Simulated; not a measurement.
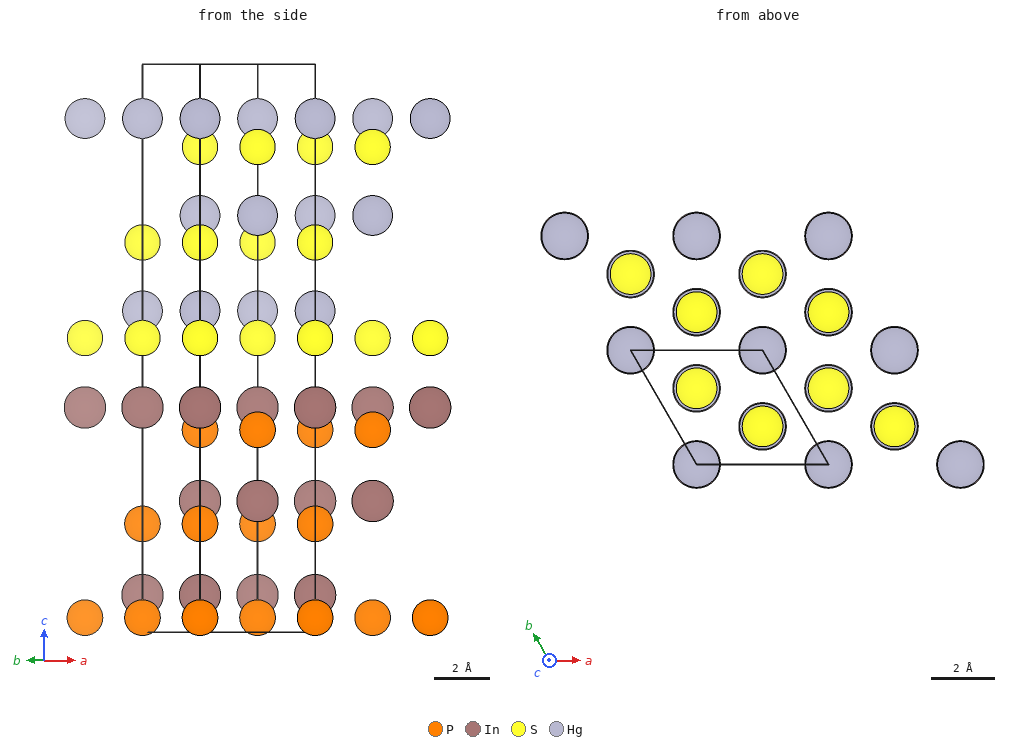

A spheres-only picture of a periodic stack of two materials, seen from the side and from above; the box is the simulation cell in a reduced setting, and 2×2 cells are drawn in the plane (a layer on the cell's face shows at both ends).

**Name the layers and the planes on which they meet.**

InP (1 1 1) (F-43m, 6 atoms) and HgS (1 1 1) (F-43m, 6 atoms).

**Give the in-plane cell and the period of the stack.**

The in-plane vectors are 4.21 and 4.21 Å long, those of InP, to which HgS is strained; the stack repeats after 20.8 Å.

The atoms and the stacking vector were relaxed with the program, DFT PBE, scalar-relativistic, plane waves, PAW, the in-plane cell held. The two parents, named as they started, are listed structures, not always the stable forms, and thin layers can change their stacking on relaxation.

Time and hardware: the PBE cell relaxation behind this (12 atoms in its input) took 7.3 min (wall time) on one thread of Intel Xeon 6975P-C (Granite Rapids), with a peak memory of 1.2 GiB. The host was shared, and the program was a development build.
